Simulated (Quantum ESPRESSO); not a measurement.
# Counting the atoms in a cell of AlNb₃

AlNb₃ (space group Pm3̄n, No. 223), a = 5.101 Å. This is the relaxed structure, by LDA in Quantum ESPRESSO.

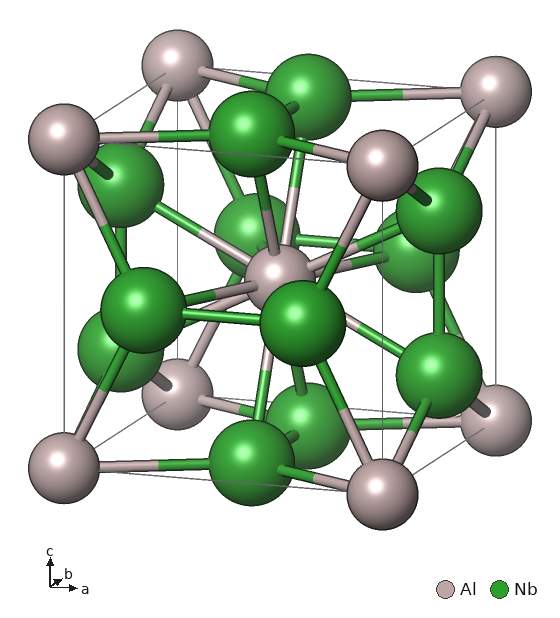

An atom on a face belongs half to this cell, one on an edge a quarter and one at a corner an eighth, since the neighbouring cells share it. That gives:

```
element        place  drawn  share of each  atoms
     Al  at a corner      8            1/8      1
     Al       inside      1              1      1
     Nb    on a face     12            1/2      6
```

So the cell holds 2 Al and 6 Nb, which is two formula units of AlNb₃.

Its volume is 132.75 Å³ and the atoms in it weigh 611.40 u, so the density is 611.40 × 1.6605 / 132.75 = 7.65 g/cm³.

Run time: 3 min on 4 MPI ranks of Arm Neoverse V1, shared host (Quantum ESPRESSO's pw.x, cell relaxation, LDA, Nb3Al, 8 atoms, k-mesh 6×6×6, cutoff 612.3 eV).

[This study's Quantum ESPRESSO runs used version 7.5.]
